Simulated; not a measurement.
# ScBi2O3: one candidate of a structure search, part 2 of 3

Aim: relax a trial structure of ScBi2O3 and see where it ends.

DFT PBE, scalar-relativistic, plane waves, PAW. Earlier steps stand in the parts before.

### 3 Coarse relaxation

Contents of input.yaml:

```yaml
crystal:
  lattice:
    - [5.55900503, 0.0, 0.0]
    - [-2.77950252, 4.81423958, 0.0]
    - [0.0, 0.0, 2.90069876]
  atoms:
    - { symbol: Sc, position: [0.0, 0.0, 0.5] }
    - { symbol: Bi, position: [0.33333333, 0.66666667, 0.5] }
    - { symbol: Bi, position: [0.66666667, 0.33333333, 0.5] }
    - { symbol: O, position: [0.5, 0.5, 0.0] }
    - { symbol: O, position: [0.0, 0.5, 0.0] }
    - { symbol: O, position: [0.5, 0.0, 0.0] }
basis:
  ecutwfc: 420
kpoints:
  mp_grid: { grid: [6, 6, 6] }
hamiltonian:
  xc: pbe
scf:
  occupations: { method: gaussian, width: 0.1 }
  lower_state_search: "off"
output:
  forces: true
  stress: true
  eigenvalues: true
relax:
  adjacent_minimum: "off"
  f_tol: 0.04
  max_steps: 70
  cell: { stress_tol: 0.4 }
```

Run with:

```sh
> dft run input.yaml --threads 1 --pin off --max-ram 2560MiB --backend cpu --events-out ev --progress --plain --runs-dir out
```

Log:

```text
Warning: RAYON_NUM_THREADS=1 ignored (pool sized by the plan → 1); use --threads N
Engine: dft, aarch64-unknown-linux-gnu
Pseudopotentials: kind: paw
Pseudopotential: Sc, paw, valence charge 11, recommended cutoff 420 eV (normal), Sc.paw
Pseudopotential: Bi, paw, valence charge 15, recommended cutoff 420 eV (normal), Bi.paw
Pseudopotential: O, paw, valence charge 6, recommended cutoff 420 eV (normal), O.paw
Functional definition: PBE
  parameter kappa = 0.804
  parameter beta = 0.06672455060314922
  exchange = pbe_x(kappa = kappa, mu = beta*pi^2/3)
  correlation = pbe_c(beta = beta)
Crystal: 6 atoms, lattice volume = 77.630 Å³
Basis set: ecut = 420 eV, 1533 PW (Γ), exchange–correlation on 80×80×40 points (8 copies of the dense FFT grid, shifted against one another)
Bands: 36, of which v1, the nominal top of the filled ones, is band 30 counted from 1 (29 counted from 0)
Symmetry: 24 space group operations
Space group: P6/mmm (ITA 191), of the structure as read, at distance tolerance 4.3e-5 Å
k-points: 28 of 216
Non-local potential: Sc, projectors of the file, l = 0: 3, l = 1: 2, l = 2: 3, l = 3: 1
Non-local potential: Bi, projectors of the file, l = 0: 2, l = 1: 2, l = 2: 2, l = 3: 2
Non-local potential: O, projectors of the file, l = 0: 2, l = 1: 2, l = 2: 1
PAW form: soft (Blöchl's): semilocal exchange-correlation on the pseudo side does not see the compensation charge
PAW one-centre angular grid: Sc, 590 points (default); XC on 64 Gauss nodes
PAW one-centre angular grid: Bi, 590 points (default); XC on 64 Gauss nodes
PAW one-centre angular grid: O, 110 points (default); XC on 64 Gauss nodes
Initial density: superposition of atomic densities (neutral atoms: chi_scale 0, normalization atom), corrected by the library's trained network
Initial wavefunctions: pseudopotential atomic-orbital guess
Functional: x = pbe(κ = 0.804, μ = 0.2195149727645171), c = pbe(β = 0.06672455060314922)
SCF iter   1: F=—  HF=-28620.429702 eV  |F-HF|=—  |Δ(HF+E_count)|=         —  Δρ=1.43e-2  dr2=1.86e-1  ethr=1.77e-3  ⟨swp⟩=5.6  Hψ=4314  notcnv=0
preconditioner: auto → Kerker (q_TF=auto, 2.606 Å⁻¹)  [metal: Δε(μ)=0.016 eV  Ē_g=18.079 eV  σ=0.100 eV  W_gap=0.09  n_scr=26 (ndim 8)  ℏωp=31.8 eV  f_vac=0.000  D(μ)=4.08/eV (n_scr^D=32)]
SCF iter   2: F=—  HF=-28620.407310 eV  |F-HF|=—  |Δ(HF+E_count)|=   2.24e-2  Δρ=6.35e-3  dr2=4.59e-2  ethr=3.15e-4  ⟨swp⟩=1.4  Hψ=1245  notcnv=0  defer=5
SCF iter   3: F=—  HF=-28620.401649 eV  |F-HF|=—  |Δ(HF+E_count)|=   5.66e-3  Δρ=1.29e-3  dr2=1.87e-3  ethr=7.78e-5  ⟨swp⟩=1.9  Hψ=1023  notcnv=0  defer=5
SCF iter   4: F=—  HF=-28620.401501 eV  |F-HF|=—  |Δ(HF+E_count)|=   1.49e-4  Δρ=2.58e-4  dr2=7.08e-5  ethr=3.17e-6  ⟨swp⟩=2.0  Hψ=1266  notcnv=0  defer=5
SCF iter   5: F=—  HF=-28620.401419 eV  |F-HF|=—  |Δ(HF+E_count)|=   8.18e-5  Δρ=6.65e-5  dr2=7.17e-6  ethr=1.20e-7  ⟨swp⟩=2.2  Hψ=1343  notcnv=0  defer=8
SCF iter   6: F=—  HF=-28620.401418 eV  |F-HF|=—  |Δ(HF+E_count)|=   8.06e-7  Δρ=1.95e-5  dr2=5.07e-7  ethr=1.21e-8  ⟨swp⟩=2.6  Hψ=1627  notcnv=0  defer=8
SCF iter   7: F=-28620.401418 eV  HF=-28620.401418 eV  |F-HF|=8.79e-9  |Δ(HF+E_count)|=   5.57e-8  Δρ=4.55e-6  dr2=1.96e-8  ethr=1.69e-10  ⟨swp⟩=9.2  Hψ=4586  notcnv=0
SCF 1 converged in 7 iterations: F = -28620.401418 eV  dr2 = 1.96e-8
relax step   1: F+E_penalty+E_count = -28620.40141812 eV  Δ(F+E_penalty+E_count) = +0.000e0 eV  max|allowed force component| = 3.161e-17 eV/Å  Δτ_max = 0.0000 Å  P = +74.528 GPa  Ω = 77.630 Å³  (7 SCF iters, dr2 threshold 1.00e-7 eV, accepted)
Crystal: 6 atoms, lattice volume = 85.586 Å³
Basis set: ecut = 420 eV, 1679 PW (Γ), exchange–correlation on 80×80×40 points (8 copies of the dense FFT grid, shifted against one another)
Initial density: handed on by an earlier stage of this run
Initial wavefunctions: those handed on with the density
iter 1 solved again at ethr=2.61e-3 eV; its pass at ethr=3.10e-3 eV (dr2=1.54e0 eV) is discarded
SCF iter   1: F=—  HF=-28623.757253 eV  |F-HF|=—  |Δ(HF+E_count)|=         —  Δρ=2.44e-2  dr2=1.54e0  ethr=2.61e-3  ⟨swp⟩=1.0  Hψ=5912  notcnv=0
preconditioner: auto → Kerker (q_TF=auto, 2.564 Å⁻¹)  [metal: Δε(μ)=0.035 eV  Ē_g=17.808 eV  σ=0.100 eV  W_gap=0.19  n_scr=32 (ndim 8)  ℏωp=30.3 eV  f_vac=0.000  D(μ)=2.92/eV (n_scr^D=26)]
SCF iter   2: F=—  HF=-28623.604953 eV  |F-HF|=—  |Δ(HF+E_count)|=   1.52e-1  Δρ=1.18e-2  dr2=4.40e-1  ethr=2.61e-3  ⟨swp⟩=2.0  Hψ=1182  notcnv=0
SCF iter   3: F=—  HF=-28623.540419 eV  |F-HF|=—  |Δ(HF+E_count)|=   6.45e-2  Δρ=3.37e-3  dr2=4.03e-2  ethr=7.46e-4  ⟨swp⟩=2.0  Hψ=1322  notcnv=0  defer=11
SCF iter   4: F=—  HF=-28623.534450 eV  |F-HF|=—  |Δ(HF+E_count)|=   5.97e-3  Δρ=1.39e-3  dr2=1.70e-3  ethr=6.84e-5  ⟨swp⟩=2.0  Hψ=1236  notcnv=0  defer=11
SCF iter   5: F=—  HF=-28623.534123 eV  |F-HF|=—  |Δ(HF+E_count)|=   3.26e-4  Δρ=4.83e-4  dr2=5.55e-4  ethr=2.88e-6  ⟨swp⟩=2.1  Hψ=1805  notcnv=0  defer=11
SCF iter   6: F=—  HF=-28623.534223 eV  |F-HF|=—  |Δ(HF+E_count)|=   9.99e-5  Δρ=1.27e-4  dr2=2.20e-5  ethr=9.41e-7  ⟨swp⟩=1.9  Hψ=1056  notcnv=0  defer=12
SCF iter   7: F=—  HF=-28623.534221 eV  |F-HF|=—  |Δ(HF+E_count)|=   1.95e-6  Δρ=5.37e-5  dr2=3.37e-6  ethr=3.74e-8  ⟨swp⟩=2.0  Hψ=1298  notcnv=0  defer=12
SCF iter   8: F=-28623.534221 eV  HF=-28623.534221 eV  |F-HF|=8.30e-8  |Δ(HF+E_count)|=   1.27e-7  Δρ=1.37e-5  dr2=2.25e-7  ethr=1.02e-9  ⟨swp⟩=9.0  Hψ=4488  notcnv=0
SCF 2 converged in 8 iterations: F = -28623.534221 eV  dr2 = 2.25e-7
relax step   2: F+E_penalty+E_count = -28623.53422098 eV  Δ(F+E_penalty+E_count) = -3.133e0 eV  max|allowed force component| = 1.465e-17 eV/Å  Δτ_max = 0.0000 Å  P = +42.241 GPa  Ω = 85.586 Å³  energy of the carried Pulay correction = -2.475e-2 eV  (8 SCF iters, dr2 threshold 6.00e-7 eV, accepted)
Crystal: 6 atoms, lattice volume = 93.730 Å³
Basis set: ecut = 420 eV, 1823 PW (Γ), exchange–correlation on 80×80×40 points (8 copies of the dense FFT grid, shifted against one another)
iter 1 solved again at ethr=1.70e-3 eV; its pass at ethr=3.10e-3 eV (dr2=1.00e0 eV) is discarded
SCF iter   1: F=—  HF=-28625.380685 eV  |F-HF|=—  |Δ(HF+E_count)|=         —  Δρ=1.92e-2  dr2=1.00e0  ethr=1.70e-3  ⟨swp⟩=1.0  Hψ=5869  notcnv=0
preconditioner: auto → Kerker (q_TF=auto, 2.526 Å⁻¹)  [metal: Δε(μ)=0.041 eV  Ē_g=17.234 eV  σ=0.100 eV  W_gap=0.23  n_scr=32 (ndim 8)  ℏωp=29.0 eV  f_vac=0.000  D(μ)=3.48/eV (n_scr^D=32)]
SCF iter   2: F=—  HF=-28625.291572 eV  |F-HF|=—  |Δ(HF+E_count)|=   8.91e-2  Δρ=8.87e-3  dr2=2.64e-1  ethr=1.70e-3  ⟨swp⟩=2.0  Hψ=1180  notcnv=0
SCF iter   3: F=—  HF=-28625.256307 eV  |F-HF|=—  |Δ(HF+E_count)|=   3.53e-2  Δρ=3.02e-3  dr2=3.51e-2  ethr=4.48e-4  ⟨swp⟩=2.0  Hψ=1231  notcnv=0  defer=3
SCF iter   4: F=—  HF=-28625.251057 eV  |F-HF|=—  |Δ(HF+E_count)|=   5.25e-3  Δρ=8.97e-4  dr2=1.21e-3  ethr=5.94e-5  ⟨swp⟩=1.7  Hψ=1092  notcnv=0  defer=3
SCF iter   5: F=—  HF=-28625.250862 eV  |F-HF|=—  |Δ(HF+E_count)|=   1.95e-4  Δρ=2.42e-4  dr2=1.41e-4  ethr=2.06e-6  ⟨swp⟩=2.2  Hψ=1532  notcnv=0  defer=3
SCF iter   6: F=—  HF=-28625.251479 eV  |F-HF|=—  |Δ(HF+E_count)|=   6.17e-4  Δρ=1.11e-4  dr2=1.57e-5  ethr=2.40e-7  ⟨swp⟩=2.0  Hψ=1317  notcnv=0  defer=6
SCF iter   7: F=—  HF=-28625.251478 eV  |F-HF|=—  |Δ(HF+E_count)|=   1.05e-6  Δρ=3.92e-5  dr2=2.75e-6  ethr=2.66e-8  ⟨swp⟩=2.0  Hψ=1267  notcnv=0  defer=6
SCF iter   8: F=-28625.251478 eV  HF=-28625.251478 eV  |F-HF|=6.13e-8  |Δ(HF+E_count)|=   1.93e-7  Δρ=1.05e-5  dr2=1.88e-7  ethr=1.02e-9  ⟨swp⟩=8.5  Hψ=4462  notcnv=0
SCF 3 converged in 8 iterations: F = -28625.251478 eV  dr2 = 1.88e-7
relax step   3: F+E_penalty+E_count = -28625.25147817 eV  Δ(F+E_penalty+E_count) = -1.717e0 eV  max|allowed force component| = 2.621e-17 eV/Å  Δτ_max = 0.0000 Å  P = +20.079 GPa  Ω = 93.730 Å³  energy of the carried Pulay correction = -4.772e-2 eV  (8 SCF iters, dr2 threshold 6.00e-7 eV, accepted)
[... 13 lines left out ...]
relax step   4: F+E_penalty+E_count = -28625.92554067 eV  Δ(F+E_penalty+E_count) = -6.741e-1 eV  max|allowed force component| = 1.850e-17 eV/Å  Δτ_max = 0.0000 Å  P = +3.737 GPa  Ω = 102.967 Å³  energy of the carried Pulay correction = -7.128e-2 eV  (8 SCF iters, dr2 threshold 6.00e-7 eV, accepted)
[... 11 lines left out ...]
relax step   5: F+E_penalty+E_count = -28625.95308086 eV  Δ(F+E_penalty+E_count) = -2.754e-2 eV  max|allowed force component| = 2.467e-17 eV/Å  Δτ_max = 0.0000 Å  P = +0.444 GPa  Ω = 104.929 Å³  energy of the carried Pulay correction = -7.601e-2 eV  (6 SCF iters, dr2 threshold 6.00e-7 eV, accepted)
[... 12 lines left out ...]
relax step   6: F+E_penalty+E_count = -28625.95256328 eV  Δ(F+E_penalty+E_count) = +5.176e-4 eV  max|allowed force component| = 3.701e-17 eV/Å  Δτ_max = 0.0000 Å  P = -0.054 GPa  Ω = 105.539 Å³  energy of the carried Pulay correction = -7.744e-2 eV  (6 SCF iters, dr2 threshold 6.00e-7 eV, accepted)
[... 12 lines left out ...]
relax step   7: F+E_penalty+E_count = -28626.33356680 eV  Δ(F+E_penalty+E_count) = -3.810e-1 eV  max|allowed force component| = 3.701e-17 eV/Å  Δτ_max = 0.0000 Å  P = +4.119 GPa  Ω = 105.539 Å³  stress off target by 5.89e0 GPa  SCF on the basis re-selected at this cell (its energy is not comparable with the rows above)  (7 SCF iters)
[... 12 lines left out ...]
relax step   8: F+E_penalty+E_count = -28626.37673016 eV  Δ(F+E_penalty+E_count) = -4.316e-2 eV  max|allowed force component| = 2.776e-17 eV/Å  Δτ_max = 0.0000 Å  P = +0.657 GPa  Ω = 108.987 Å³  energy of the carried Pulay correction = -8.765e-3 eV  (6 SCF iters, dr2 threshold 6.00e-7 eV, accepted)
[... 12 lines left out ...]
relax step   9: F+E_penalty+E_count = -28626.37601174 eV  Δ(F+E_penalty+E_count) = +7.184e-4 eV  max|allowed force component| = 3.701e-17 eV/Å  Δτ_max = 0.0000 Å  P = +0.005 GPa  Ω = 109.750 Å³  energy of the carried Pulay correction = -1.102e-2 eV  (6 SCF iters, dr2 threshold 6.00e-7 eV, accepted)
iter 1 solved again at ethr=3.56e-8 eV; its pass at ethr=3.10e-3 eV (dr2=2.10e-5 eV) is discarded
SCF iter   1: F=—  HF=-28626.386845 eV  |F-HF|=—  |Δ(HF+E_count)|=         —  Δρ=3.55e-4  dr2=1.72e-5  ethr=3.56e-8  ⟨swp⟩=4.0  Hψ=7311  notcnv=0
preconditioner: auto → Kerker (q_TF=auto, 2.460 Å⁻¹)  [metal: Δε(μ)=0.025 eV  Ē_g=14.581 eV  σ=0.100 eV  W_gap=0.14  n_scr=32 (ndim 8)  ℏωp=25.3 eV  f_vac=0.000  D(μ)=4.27/eV (n_scr^D=32)]
SCF iter   2: F=—  HF=-28626.387118 eV  |F-HF|=—  |Δ(HF+E_count)|=   2.73e-4  Δρ=1.71e-4  dr2=2.66e-6  ethr=2.91e-8  ⟨swp⟩=2.0  Hψ=1419  notcnv=0
SCF iter   3: F=—  HF=-28626.387226 eV  |F-HF|=—  |Δ(HF+E_count)|=   1.08e-4  Δρ=3.48e-5  dr2=1.78e-7  ethr=4.50e-9  ⟨swp⟩=2.0  Hψ=1433  notcnv=0
iter 4 did not close the SCF: its close was put off for the readings that it lacked (scf_convergence_deferred on its scf_iter line)
SCF iter   4: F=-28626.387231 eV  HF=-28626.387231 eV  |F-HF|=5.21e-9  |Δ(HF+E_count)|=   4.23e-6  Δρ=1.38e-6  dr2=1.15e-9  ethr=3.01e-10  ⟨swp⟩=2.0  Hψ=1430  notcnv=0
iter 5 did not close the SCF: its close was put off for the readings that it lacked (scf_convergence_deferred on its scf_iter line)
SCF iter   5: F=-28626.387231 eV  HF=-28626.387231 eV  |F-HF|=2.33e-10  |Δ(HF+E_count)|=   5.20e-9  Δρ=4.73e-7  dr2=3.48e-10  ethr=1.95e-12  ⟨swp⟩=2.0  Hψ=1545  notcnv=0
SCF iter   6: F=-28626.387231 eV  HF=-28626.387231 eV  |F-HF|=2.55e-11  |Δ(HF+E_count)|=  3.60e-10  Δρ=1.03e-7  dr2=2.76e-11  ethr=1.00e-12  ⟨swp⟩=3.0  Hψ=2982  notcnv=0
SCF 10 converged in 6 iterations: F = -28626.387231 eV  dr2 = 2.76e-11
relax step  10: F+E_penalty+E_count = -28626.38723073 eV  Δ(F+E_penalty+E_count) = -1.122e-2 eV  max|allowed force component| = 1.850e-17 eV/Å  Δτ_max = 0.0000 Å  P = +0.033 GPa  Ω = 109.750 Å³  stress off target by 4.16e-2 GPa  SCF on the basis re-selected at this cell (its energy is not comparable with the rows above)  (6 SCF iters)
basis re-selected at this cell: Δ(F+E_penalty+E_count) = -1.122e-2 eV, ΔP = +0.028 GPa vs the last step (what re-selecting the basis moved, of the pressure what is left beyond the Pulay correction that the steps carried, after the strain that the cell walked since its last selection, with what the two solves' SCF thresholds leave and, on support functions, any second-order correction that the steps lacked; it is no measure of the basis error at this ecutwfc). This SCF's stress stands 4.16e-2 GPa from its target on what of the cell is left free (relax.cell.stress_tol is 4.00e-1 GPa) and its largest allowed force component is 1.85e-17 eV/Å (relax.f_tol is 4.00e-2 eV/Å): within both
SCF converged after 6 iterations
Free energy (F): -28626.387231 eV
Harris-Foulkes:  -28626.387231 eV  (|F-HF|=2.55e-11)
Internal energy: -28626.365853 eV  (E = F + TS)
E sigma→0 (E₀):  -28626.376542 eV
Entropy (-TS):   -0.021378 eV (-3.563 meV/atom)
Fermi energy:    10.501208 eV
--- Per-component energies (eV) ---
  E_band       = -346.786450
  E_kinetic    = 1380.606160
  E_local      = -4847.791374  (includes V_loc(G=0)·N_el)
  E_nonlocal   = 1356.448698
  E_hartree    = 1628.659886
  E_xc         = -628.103668
  E_vxc        = -699.375033  (∫ρ·V_xc dr)
  E_paw        = -22754.000814  (= ΣΔE_a)
  E_vpaw       = -794.000525  (= ΣTr[D̂ρ^β])
  E_aug_tail   = 0.005896  (compensation charges beyond the density's cutoff)
  E_ewald      = -4762.190637
  E_smearing   = -0.021378  (= −TS)
  E_closure    = -0.000000  (closes the sum)
  Σ components = -28626.387231   (vs F -28626.387231, Δ=0.00e0)
--- Forces (eV/Å), atoms counted from 1 ---
  atom   1  Sc    -0.00000000    -0.00000000     0.00000000
  atom   2  Bi     0.00000000    -0.00000000     0.00000000
  atom   3  Bi    -0.00000000     0.00000000     0.00000000
  atom   4  O     -0.00000000     0.00000000     0.00000000
  atom   5  O      0.00000000    -0.00000000     0.00000000
  atom   6  O     -0.00000000     0.00000000     0.00000000
  max |Σ_I F_I| component: 1.85e-17 eV/Å
--- Stress (GPa, compression-positive) ---
        0.041569       0.000000      -0.000000
        0.000000       0.041569       0.000000
       -0.000000       0.000000       0.016110
  P = ⅓ Tr σ = 0.0331 GPa (0.331 kbar)
--- Band table (eV; the first three rows and the last of 28) ---
  k-point 0: bands = ["-40.3731", "-19.0757", "-19.0757", "-18.7016", "-13.0048", "-12.9435", "-12.9302", "-12.9302", "-12.8437", "-12.8437", "-12.8213", "-12.8213", "-12.7752", "-12.7752", "-8.6624", "-7.3869", "-7.3869", "-1.3506", "1.1417", "5.2173", "5.2173", "5.9313", "7.4325", "7.4325", "7.7123", "7.7123", "8.1706", "9.1502", "9.1502", "9.1554", "9.6826", "11.1429", "12.1105", "12.1105", "12.5644", "12.5644"]
  k-point 1: bands = ["-40.3704", "-19.0726", "-19.0726", "-18.7345", "-12.9521", "-12.9355", "-12.9355", "-12.8917", "-12.8565", "-12.8565", "-12.8411", "-12.8411", "-12.7961", "-12.7961", "-8.4961", "-7.2658", "-7.2658", "-0.9985", "0.3283", "5.5039", "5.5039", "6.2541", "6.2541", "6.7836", "7.7566", "7.7566", "7.9315", "8.2255", "9.6861", "10.1652", "10.1652", "11.2690", "11.8707", "11.8707", "12.6551", "12.6551"]
  k-point 2: bands = ["-40.3649", "-19.0664", "-19.0664", "-18.7997", "-12.9819", "-12.9819", "-12.8875", "-12.8875", "-12.8475", "-12.8388", "-12.8388", "-12.8347", "-12.8347", "-12.7876", "-8.1063", "-7.0185", "-7.0185", "-0.9992", "0.0325", "4.9538", "4.9538", "5.0991", "6.1969", "6.1969", "7.8669", "7.8669", "8.3389", "8.4575", "10.9694", "10.9694", "11.1094", "11.3395", "11.3395", "11.5357", "11.6370", "11.6370"]
  k-point 27: bands = ["-40.3621", "-19.0633", "-19.0633", "-18.8319", "-13.0231", "-12.9420", "-12.9420", "-12.9196", "-12.8716", "-12.8716", "-12.8532", "-12.8020", "-12.7548", "-12.7548", "-7.4082", "-7.4082", "-6.8927", "-0.6116", "-0.6116", "4.2692", "4.9607", "4.9607", "6.9032", "7.2292", "7.2292", "7.6308", "7.6482", "7.6482", "10.2993", "10.9917", "10.9917", "10.9962", "10.9962", "12.9854", "12.9854", "13.2166"]
--- Relaxed structure (8 steps of the walk, 8 accepted, 2 SCFs on fresh bases) ---
  F+E_penalty+E_count = -28626.38723073 eV   max|allowed force component| = 1.850e-17 eV/Å   (the final SCF, on the basis selected at the relaxed cell)
  cell:  # Å, volume = 109.7498 Å³
    - [6.108410219154371, 3.172053456766602e-9, 7.842931705384367e-36]
    - [-3.0542051123242646, 5.290038424938129, -2.880609224203468e-34]
    - [4.0924558682645285e-36, -1.712010704890653e-34, 3.396384893056867]
  atoms:
    - { symbol: Sc, position: [1.1531051686796813e-34, 5.139513635305822e-35, 0.4999999999999999] }
    - { symbol: Bi, position: [0.3333333333333332, 0.6666666666666665, 0.4999999999999999] }
    - { symbol: Bi, position: [0.6666666666666665, 0.3333333333333333, 0.4999999999999999] }
    - { symbol: O, position: [0.4999999999999999, 0.49999999999999994, 5.345529420184391e-51] }
    - { symbol: O, position: [-6.577954971176445e-70, 0.5, 0.0] }
    - { symbol: O, position: [0.49999999999999994, 3.736622170786745e-71, -3.3409558876152446e-52] }
```

Run time: 51 s. Hardware: 1 thread of Arm Neoverse V2, shared host; peak memory 0.42 GiB.

The steps of the relaxation:

| step | E - E(step 1) (eV/cell) | largest force component (eV/Å) | pressure (GPa) | volume (Å³) |
| --- | --- | --- | --- | --- |
| 1 | 0.0000 | 0.0000 | 74.53 | 77.63 |
| 2 | -3.1328 | 0.0000 | 42.24 | 85.59 |
| 3 | -4.8501 | 0.0000 | 20.08 | 93.73 |
| 4 | -5.5241 | 0.0000 | 3.74 | 102.97 |
| 5 | -5.5517 | 0.0000 | 0.44 | 104.93 |
| 6 | -5.5511 | 0.0000 | -0.05 | 105.54 |
| 7 | -5.9321 | 0.0000 | 4.12 | 105.54 |
| 8 | -5.9753 | 0.0000 | 0.66 | 108.99 |
| 9 | -5.9746 | 0.0000 | 0.01 | 109.75 |
| 10 | -5.9858 | 0.0000 | 0.03 | 109.75 |

Step 1 is the start. Steps 7, 10 each repeat the geometry before them on a plane-wave basis chosen anew, so the energy can jump there without any move.

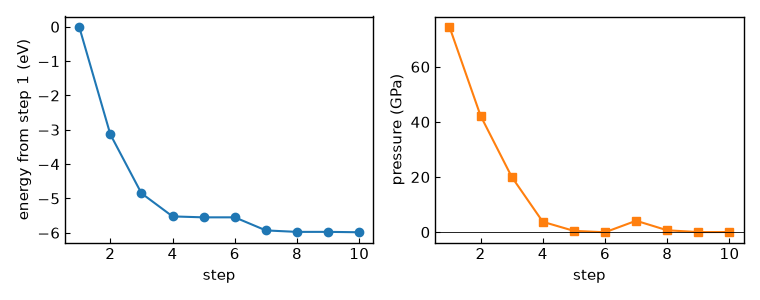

Energy and pressure along the relaxation.

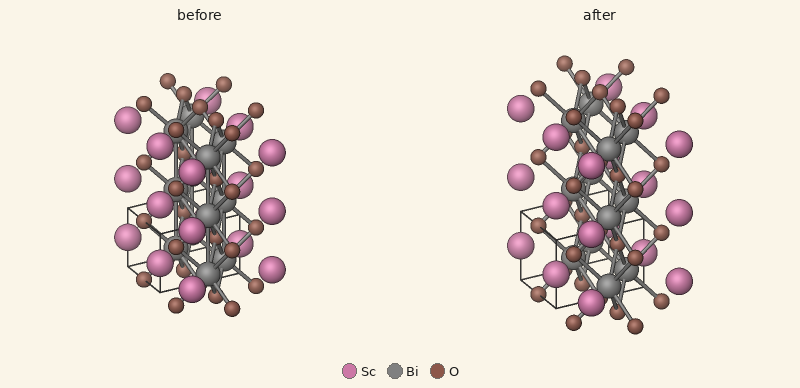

The structure before (left) and after (right) the relaxation, drawn at the same scale.

|  | before | after | change |
| --- | --- | --- | --- |
| a (Å) | 5.559 | 6.108 | +9.9 % |
| b (Å) | 5.559 | 6.108 | +9.9 % |
| c (Å) | 2.901 | 3.396 | +17.1 % |
| volume (Å³/atom) | 12.94 | 18.29 | +41.4 % |
| shortest distance (Å) | 2.163 | 2.448 | +13.2 % |
| space group (0.01 Å) | P6/mmm | P6/mmm | same |

Forces and stress were held to the start's 24 operations: a distortion of lower symmetry was not tested.

### 4 Spin check on a coarse mesh

Contents of input.yaml:

```yaml
crystal:
  lattice:
    - [6.1084102192, 0.0, 0.0]
    - [-3.0542051096, 5.2900384265, 0.0]
    - [0.0, 0.0, 3.3963848931]
  atoms:
    - { symbol: Sc, position: [0.0, 0.0, 0.5], spin: 1.0 }
    - { symbol: Bi, position: [0.3333333333, 0.6666666667, 0.5] }
    - { symbol: Bi, position: [0.6666666667, 0.3333333333, 0.5] }
    - { symbol: O, position: [0.5, 0.5, 0.0] }
    - { symbol: O, position: [0.0, 0.5, 0.0] }
    - { symbol: O, position: [0.5, 0.0, 0.0] }
basis:
  ecutwfc: 420
kpoints:
  mp_grid: { grid: [3, 3, 6] }
hamiltonian:
  xc: pbe
scf:
  occupations: { method: gaussian, width: 0.1 }
  lower_state_search: "off"
output:
  forces: true
  stress: true
  eigenvalues: true
  populations: true
magnetization:
  spin_polarized: true
```

Run with:

```sh
> dft run input.yaml --threads 1 --pin off --max-ram 2560MiB --backend cpu --events-out ev --progress --plain --runs-dir out
```

Log, shortened:

```text
[...]
SCF converged after 24 iterations
Magnetization: 0.0019 μB (29.5010 up, 29.4990 down)
Absolute magnetization: 0.0019 μB (∫|ρ↑−ρ↓|, with the PAW one-centre terms)
Spin contamination: 0.0000 ħ² per cell (⟨S²⟩ above its minimum at these occupations)
[...]
        0.000000       0.000000      -0.157513
  P = ⅓ Tr σ = -0.0337 GPa (-0.337 kbar)
--- Band table (eV; the first three rows and the last of 24) ---
[...]
--- Löwdin populations: 6 sites ---
  site symbol       q [e]    m [muB]
     0     Sc     10.4007     0.0013
     1     Bi     13.9070     0.0002
     2     Bi     13.9070     0.0002
     3      O      6.8218     0.0001
     4      O      6.8218     0.0001
     5      O      6.8218     0.0001
  spilling = 0.005420 (of n_electrons = 59.000000)
```

Wall time 16 s (1 thread of Arm Neoverse V2, shared host); peak memory 0.41 GiB.

Per atom:

| atom | Löwdin electrons |
| --- | --- |
| Sc1 | 10.40 |
| Bi2 | 13.91 |
| Bi3 | 13.91 |
| O4 | 6.82 |
| O5 | 6.82 |
| O6 | 6.82 |

The Löwdin counts miss 0.32 of the 59 electrons, which the atomic orbitals do not span, so they are no charges.

The same cell is solved with trial moments on Sc. The largest site moment that stays is 0.00 μB and the cell's total 0.00 μB. The workflow keeps spin only above 0.25 μB on a site, so the next run goes without spin.

(Part 2 of 3 ends here.)
